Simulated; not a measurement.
# Lanthanum: reflectivity from infrared to ultraviolet

Lanthanum (La), space group P6₃/mmc (No. 194), with a = 3.750 Å and c = 6.070 Å. The run used PBE, from independent transitions between the bands, on a mesh of 12 × 12 × 6 k-points. The carriers enter as a Drude term with a damping of 0.03 eV, which is set by hand. The field points across the optic axis.

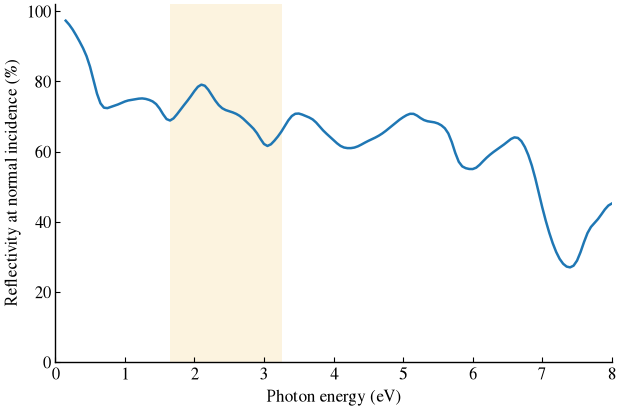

At 0.5 eV the metal reflects 84 % of the light. Within the visible range (shaded) the value runs between 62 and 79 %. Reflectivity falls under one half at 7.0 eV. The carriers alone would have a plasma energy of 4.7 eV; transitions between bands shape the curve as well.

Local fields are left out. Whether La takes this structure at room conditions isn't tested here.

The underlying crystal structure is not the ambient form of La, or its cell was measured under non-ambient conditions.

Unless a measurement is named, the values are calculated.

Run time: 2.7 min on 4 threads of Intel Xeon 6975P-C (Granite Rapids), shared host (SCF and optical response, PBE, La, 2 atoms, k-mesh 9×9×5, cutoff 420 eV, dense mesh 12×12×6).
